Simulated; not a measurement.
**Rb: a listed cell, distorted in several ways**

Aim: see how energy, forces, stress and gap of Rb answer to further strains and shifts, swapped elements, distortions that keep the symmetry. Nothing is relaxed unless a step says so.

Method: DFT PBE, scalar-relativistic, plane waves, PAW.

### 1 The starting structure

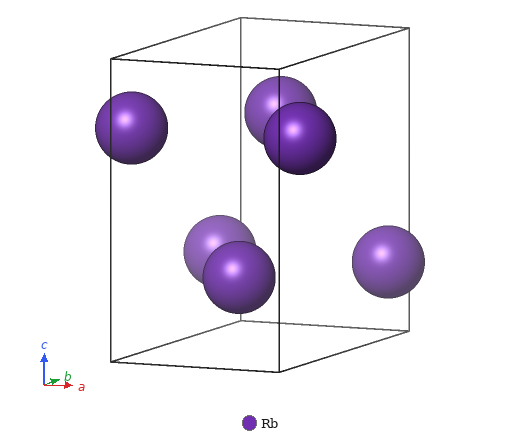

The starting structure, seen slightly off an axis (rubidium purple). The cell drawn here is the conventional one.

Coordinates:

```
CELL_PARAMETERS angstrom
2.53818 -4.44472 0.00000
2.53818 4.44472 0.00000
0.00000 0.00000 8.44800
ATOMIC_POSITIONS crystal
Rb 0.83971 0.16029 0.75000
Rb 0.16029 0.83971 0.25000
```

The structure comes from the Materials Project (structure only).

### 2 A change within a subgroup

Against the listed cell: strain xx, yy, zz, yz, xz, xy = -3.3, -0.4, -3.6, +0.0, -0.1, +0.0 %; atoms moved by 0.15 Å root mean square, at most 0.15 Å.

input.yaml

```yaml
crystal:
  lattice:
    - [2.4554063322, -4.4266734209, -0.0033757744]
    - [2.4554063322, 4.4266734209, -0.0033757744]
    - [-0.0112358437, 0.0, 8.1480142206]
  atoms:
    - { symbol: Rb, position: [0.8228373023, 0.1771626977, 0.75] }
    - { symbol: Rb, position: [0.1771626977, 0.8228373023, 0.25] }
basis:
  ecutwfc: 420
kpoints:
  mp_grid: { grid: [8, 8, 6] }
hamiltonian:
  xc: pbe
scf:
  occupations: { method: gaussian, width: 0.1 }
output:
  forces: true
  stress: true
  eigenvalues: true
```

What it wrote (excerpt; [...] marks lines left out):

```text
Warning: RAYON_NUM_THREADS=1 ignored (pool sized by the plan → 1); use --threads N
[...]
Pseudopotentials: kind: paw
Pseudopotential: Rb, paw, valence charge 9, recommended cutoff 420 eV (normal), Rb.paw
Functional definition: PBE
[...]
Crystal: 2 atoms, lattice volume = 177.126 Å³
Basis set: ecut = 420 eV, 3467 PW (Γ), exchange–correlation on 72×72×120 points (8 copies of the dense FFT grid, shifted against one another)
Bands: 13, of which v1, the nominal top of the filled ones, is band 9 counted from 1 (8 counted from 0)
Symmetry: 4 space group operations
Space group: C2/c (ITA 15), of the structure as read, at distance tolerance 5.6e-5 Å
k-points: 114 of 384
[...]
SCF iter   1: F=—  HF=-6534.698005 eV  |F-HF|=—  |Δ(HF+E_count)|=         —  Δρ=2.29e-4  dr2=1.84e-4  ethr=1.77e-3  ⟨swp⟩=7.4  Hψ=9919  notcnv=0
[...]
SCF iter   7: F=-6534.698645 eV  HF=-6534.698645 eV  |F-HF|=1.26e-9  |Δ(HF+E_count)|=   4.40e-9  Δρ=1.57e-6  dr2=8.36e-9  ethr=5.56e-10  ⟨swp⟩=5.1  Hψ=6764  notcnv=0
[...]
SCF converged after 7 iterations
Free energy (F): -6534.698645 eV
[...]
E sigma→0 (E₀):  -6534.694283 eV
Entropy (-TS):   -0.008723 eV (-4.362 meV/atom)
Fermi energy:    2.050173 eV
[...]
--- Forces (eV/Å), atoms counted from 1 ---
  atom   1  Rb     0.00000000    -0.01785088     0.00000000
  atom   2  Rb     0.00000000     0.01785088     0.00000000
[...]
--- Stress (GPa, compression-positive) ---
        0.213150       0.000000       0.003295
        0.000000       0.030534       0.000000
        0.003295       0.000000       0.055059
  P = ⅓ Tr σ = 0.0996 GPa (0.996 kbar)
--- Band table (eV; the first three rows and the last of 114) ---
  k-point 0: bands = ["-26.8248", "-26.8203", "-10.9716", "-10.8814", "-10.8789", "-10.8686", "-10.8644", "-10.8632", "0.0494", "2.1972", "2.7446", "5.4337", "5.5539"]
[...]
```

Wall time 11 s (1 thread of an x86-64 CPU, shared host); peak memory 0.58 GiB.

### 3 Substitution of an element, cell strained: Rb → Na, first probe

Against the listed cell: Na takes all sites of Rb, and lengths are scaled by 0.853 as a first guess of the size; strain xx, yy, zz, yz, xz, xy = -2.6, +8.3, +1.3, +0.0, +0.0, +0.0 %; atoms moved by 0.10 Å root mean square, at most 0.10 Å.

input.yaml

```yaml
crystal:
  lattice:
    - [2.1081417322, -4.1057374766, 0.0]
    - [2.1081417322, 4.1057374766, 0.0]
    - [0.0, 0.0, 7.2940344943]
  atoms:
    - { symbol: Na, position: [0.8509605651, 0.1490394349, 0.75] }
    - { symbol: Na, position: [0.1490394349, 0.8509605651, 0.25] }
basis:
  ecutwfc: 420
kpoints:
  mp_grid: { grid: [6, 6, 4] }
hamiltonian:
  xc: pbe
scf:
  occupations: { method: gaussian, width: 0.1 }
output:
  forces: true
  stress: true
  eigenvalues: true
```

What it wrote (excerpt; [...] marks lines left out):

```text
Warning: RAYON_NUM_THREADS=1 ignored (pool sized by the plan → 1); use --threads N
[...]
Pseudopotentials: kind: paw
Pseudopotential: Na, paw, valence charge 9, recommended cutoff 420 eV (normal), Na.paw
Functional definition: PBE
[...]
Crystal: 2 atoms, lattice volume = 126.267 Å³
Basis set: ecut = 420 eV, 2495 PW (Γ), exchange–correlation on 64×64×100 points (8 copies of the dense FFT grid, shifted against one another)
Bands: 13, of which v1, the nominal top of the filled ones, is band 9 counted from 1 (8 counted from 0)
Symmetry: 8 space group operations
Space group: Cmcm (ITA 63), of the structure as read, at distance tolerance 5.0e-5 Å
k-points: 39 of 144
[...]
SCF iter   1: F=—  HF=-2972.452039 eV  |F-HF|=—  |Δ(HF+E_count)|=         —  Δρ=6.31e-4  dr2=4.37e-4  ethr=1.77e-3  ⟨swp⟩=4.1  Hψ=2459  notcnv=0
[...]
SCF iter   6: F=-2972.451172 eV  HF=-2972.451172 eV  |F-HF|=5.40e-9  |Δ(HF+E_count)|=   1.22e-7  Δρ=2.11e-6  dr2=1.21e-8  ethr=5.56e-10  ⟨swp⟩=5.3  Hψ=2131  notcnv=0
[...]
SCF converged after 6 iterations
Free energy (F): -2972.451172 eV
[...]
E sigma→0 (E₀):  -2972.447739 eV
Entropy (-TS):   -0.006866 eV (-3.433 meV/atom)
Fermi energy:    0.022012 eV
[...]
--- Forces (eV/Å), atoms counted from 1 ---
  atom   1  Na     0.00000000     0.00953635     0.00000000
  atom   2  Na     0.00000000    -0.00953635     0.00000000
[...]
--- Stress (GPa, compression-positive) ---
       -1.326798       0.000000       0.000000
        0.000000      -1.541119       0.000000
        0.000000       0.000000      -1.718908
  P = ⅓ Tr σ = -1.5289 GPa (-15.289 kbar)
--- Band table (eV; the first three rows and the last of 39) ---
  k-point 0: bands = ["-53.5197", "-53.5196", "-25.4358", "-25.4328", "-25.4325", "-25.4324", "-25.4317", "-25.4315", "-2.3200", "0.4856", "0.5554", "6.2976", "6.4977"]
[...]
```

Wall time 2.5 s (1 thread of an x86-64 CPU, shared host); peak memory 0.41 GiB.

### 4 One element swapped, cell strained: Rb → Na

input.yaml: that of step 3 with these lines changed.

```diff
@@ -11,3 +11,3 @@
 kpoints:
-  mp_grid: { grid: [6, 6, 4] }
+  mp_grid: { grid: [12, 12, 6] }
 hamiltonian:
```

What it wrote (excerpt; [...] marks lines left out):

```text
Warning: RAYON_NUM_THREADS=1 ignored (pool sized by the plan → 1); use --threads N
[...]
Pseudopotentials: kind: paw
Pseudopotential: Na, paw, valence charge 9, recommended cutoff 420 eV (normal), Na.paw
Functional definition: PBE
[...]
Crystal: 2 atoms, lattice volume = 126.267 Å³
Basis set: ecut = 420 eV, 2495 PW (Γ), exchange–correlation on 64×64×100 points (8 copies of the dense FFT grid, shifted against one another)
Bands: 13, of which v1, the nominal top of the filled ones, is band 9 counted from 1 (8 counted from 0)
Symmetry: 8 space group operations
Space group: Cmcm (ITA 63), of the structure as read, at distance tolerance 5.0e-5 Å
k-points: 172 of 864
[...]
SCF iter   1: F=—  HF=-2972.452703 eV  |F-HF|=—  |Δ(HF+E_count)|=         —  Δρ=6.31e-4  dr2=4.34e-4  ethr=1.77e-3  ⟨swp⟩=4.1  Hψ=10860  notcnv=0
[...]
SCF iter   6: F=-2972.451814 eV  HF=-2972.451814 eV  |F-HF|=3.85e-9  |Δ(HF+E_count)|=   1.27e-7  Δρ=2.41e-6  dr2=1.90e-8  ethr=5.56e-10  ⟨swp⟩=5.2  Hψ=9308  notcnv=0
[...]
SCF converged after 6 iterations
Free energy (F): -2972.451814 eV
[...]
E sigma→0 (E₀):  -2972.448635 eV
Entropy (-TS):   -0.006357 eV (-3.178 meV/atom)
Fermi energy:    -0.018976 eV
[...]
--- Forces (eV/Å), atoms counted from 1 ---
  atom   1  Na     0.00000000     0.00802327     0.00000000
  atom   2  Na     0.00000000    -0.00802327     0.00000000
[...]
--- Stress (GPa, compression-positive) ---
       -1.397504       0.000000       0.000000
        0.000000      -1.670529       0.000000
        0.000000       0.000000      -1.526175
  P = ⅓ Tr σ = -1.5314 GPa (-15.314 kbar)
--- Band table (eV; the first three rows and the last of 172) ---
  k-point 0: bands = ["-53.5203", "-53.5203", "-25.4364", "-25.4335", "-25.4331", "-25.4331", "-25.4322", "-25.4322", "-2.3202", "0.4853", "0.5554", "6.2976", "6.4976"]
[...]
```

Wall time 9.5 s (1 thread of an x86-64 CPU, shared host); peak memory 0.57 GiB.

### 5 A distortion of lower symmetry

Against the listed cell: strain xx, yy, zz, yz, xz, xy = +2.0, +1.4, +3.2, +0.0, +0.0, +0.4 %; atoms moved by 0.03 Å root mean square, at most 0.03 Å.

input.yaml

```yaml
crystal:
  lattice:
    - [2.5720379189, -4.4983599265, 0.0]
    - [2.6035065293, 4.5163302144, 0.0]
    - [0.0, 0.0, 8.7168182491]
  atoms:
    - { symbol: Rb, position: [0.8374503086, 0.1646680794, 0.75] }
    - { symbol: Rb, position: [0.1625496914, 0.8353319206, 0.25] }
basis:
  ecutwfc: 420
kpoints:
  mp_grid: { grid: [8, 8, 4] }
hamiltonian:
  xc: pbe
scf:
  occupations: { method: gaussian, width: 0.1 }
output:
  forces: true
  stress: true
  eigenvalues: true
  populations: true
```

What it wrote (excerpt; [...] marks lines left out):

```text
Warning: RAYON_NUM_THREADS=1 ignored (pool sized by the plan → 1); use --threads N
[...]
Pseudopotentials: kind: paw
Pseudopotential: Rb, paw, valence charge 9, recommended cutoff 420 eV (normal), Rb.paw
Functional definition: PBE
[...]
Crystal: 2 atoms, lattice volume = 203.343 Å³
Basis set: ecut = 420 eV, 3971 PW (Γ), exchange–correlation on 72×72×120 points (8 copies of the dense FFT grid, shifted against one another)
Bands: 13, of which v1, the nominal top of the filled ones, is band 9 counted from 1 (8 counted from 0)
Symmetry: 4 space group operations
Space group: P21/m (ITA 11), of the structure as read, at distance tolerance 5.9e-5 Å
k-points: 102 of 256
[...]
SCF iter   1: F=—  HF=-6534.687031 eV  |F-HF|=—  |Δ(HF+E_count)|=         —  Δρ=2.64e-4  dr2=4.32e-4  ethr=1.77e-3  ⟨swp⟩=7.5  Hψ=8769  notcnv=0
[...]
SCF iter   6: F=-6534.687881 eV  HF=-6534.687881 eV  |F-HF|=2.82e-9  |Δ(HF+E_count)|=   1.19e-7  Δρ=5.10e-6  dr2=8.40e-8  ethr=5.56e-10  ⟨swp⟩=4.7  Hψ=7636  notcnv=0
[...]
SCF converged after 6 iterations
Free energy (F): -6534.687881 eV
[...]
E sigma→0 (E₀):  -6534.682128 eV
Entropy (-TS):   -0.011506 eV (-5.753 meV/atom)
Fermi energy:    1.461743 eV
[...]
--- Forces (eV/Å), atoms counted from 1 ---
  atom   1  Rb     0.00055517     0.00159308     0.00000000
  atom   2  Rb    -0.00055517    -0.00159308    -0.00000000
[...]
--- Stress (GPa, compression-positive) ---
       -0.205114      -0.003479      -0.000000
       -0.003479      -0.200855       0.000000
       -0.000000       0.000000      -0.305416
  P = ⅓ Tr σ = -0.2371 GPa (-2.371 kbar)
--- Band table (eV; the first three rows and the last of 102) ---
  k-point 0: bands = ["-27.4547", "-27.4529", "-11.5651", "-11.5140", "-11.5128", "-11.5068", "-11.5060", "-11.5057", "-0.3229", "1.5759", "2.0368", "4.8418", "4.8915"]
[...]
--- Löwdin populations: 2 sites ---
  site symbol       q [e]
     0     Rb      8.9692
     1     Rb      8.9692
  spilling = 0.003428 (of n_electrons = 18.000000)
```

Run time: 14 s. Hardware: 1 thread of an x86-64 CPU, shared host; peak memory 0.58 GiB.

Per atom:

```
atom  Löwdin electrons
 Rb1              8.97
 Rb2              8.97
```

### 6 A change within the space group

What differs from the listed cell: strain xx, yy, zz, yz, xz, xy = -3.5, -1.8, -3.0, +0.0, +0.0, +0.0 %; atoms moved by 0.10 Å root mean square, at most 0.10 Å.

input.yaml

```yaml
crystal:
  lattice:
    - [2.4493654727, -4.3658696653, 0.0]
    - [2.4493654727, 4.3658696653, 0.0]
    - [0.0, 0.0, 8.1903387146]
  atoms:
    - { symbol: Rb, position: [0.8284619549, 0.1715380451, 0.75] }
    - { symbol: Rb, position: [0.1715380451, 0.8284619549, 0.25] }
basis:
  ecutwfc: 420
kpoints:
  mp_grid: { grid: [10, 10, 6] }
hamiltonian:
  xc: pbe
scf:
  occupations: { method: gaussian, width: 0.1 }
output:
  forces: true
  stress: true
  eigenvalues: true
```

What it wrote (excerpt; [...] marks lines left out):

```text
Warning: RAYON_NUM_THREADS=1 ignored (pool sized by the plan → 1); use --threads N
[...]
Pseudopotentials: kind: paw
Pseudopotential: Rb, paw, valence charge 9, recommended cutoff 420 eV (normal), Rb.paw
Functional definition: PBE
[...]
Crystal: 2 atoms, lattice volume = 175.169 Å³
Basis set: ecut = 420 eV, 3413 PW (Γ), exchange–correlation on 72×72×120 points (8 copies of the dense FFT grid, shifted against one another)
Bands: 13, of which v1, the nominal top of the filled ones, is band 9 counted from 1 (8 counted from 0)
Symmetry: 8 space group operations
Space group: Cmcm (ITA 63), of the structure as read, at distance tolerance 5.6e-5 Å
k-points: 124 of 600
[...]
SCF iter   1: F=—  HF=-6534.700758 eV  |F-HF|=—  |Δ(HF+E_count)|=         —  Δρ=2.33e-4  dr2=2.04e-4  ethr=1.77e-3  ⟨swp⟩=7.5  Hψ=10749  notcnv=0
[...]
SCF iter   7: F=-6534.701676 eV  HF=-6534.701676 eV  |F-HF|=1.61e-9  |Δ(HF+E_count)|=   1.25e-8  Δρ=1.31e-6  dr2=6.20e-9  ethr=5.56e-10  ⟨swp⟩=5.2  Hψ=7597  notcnv=0
[...]
SCF converged after 7 iterations
Free energy (F): -6534.701676 eV
[...]
E sigma→0 (E₀):  -6534.697189 eV
Entropy (-TS):   -0.008974 eV (-4.487 meV/atom)
Fermi energy:    2.092168 eV
[...]
--- Forces (eV/Å), atoms counted from 1 ---
  atom   1  Rb     0.00000000    -0.01055482     0.00000000
  atom   2  Rb     0.00000000     0.01055482     0.00000000
[...]
--- Stress (GPa, compression-positive) ---
        0.216109       0.000000       0.000000
        0.000000       0.097409       0.000000
        0.000000       0.000000       0.080073
  P = ⅓ Tr σ = 0.1312 GPa (1.312 kbar)
--- Band table (eV; the first three rows and the last of 124) ---
  k-point 0: bands = ["-26.7708", "-26.7664", "-10.9168", "-10.8244", "-10.8242", "-10.8120", "-10.8107", "-10.8088", "0.0821", "2.2087", "2.7592", "5.5323", "5.6249"]
[...]
```

Wall time 11 s (1 thread of an x86-64 CPU, shared host); peak memory 0.6 GiB.

[end of part 1 of 2]
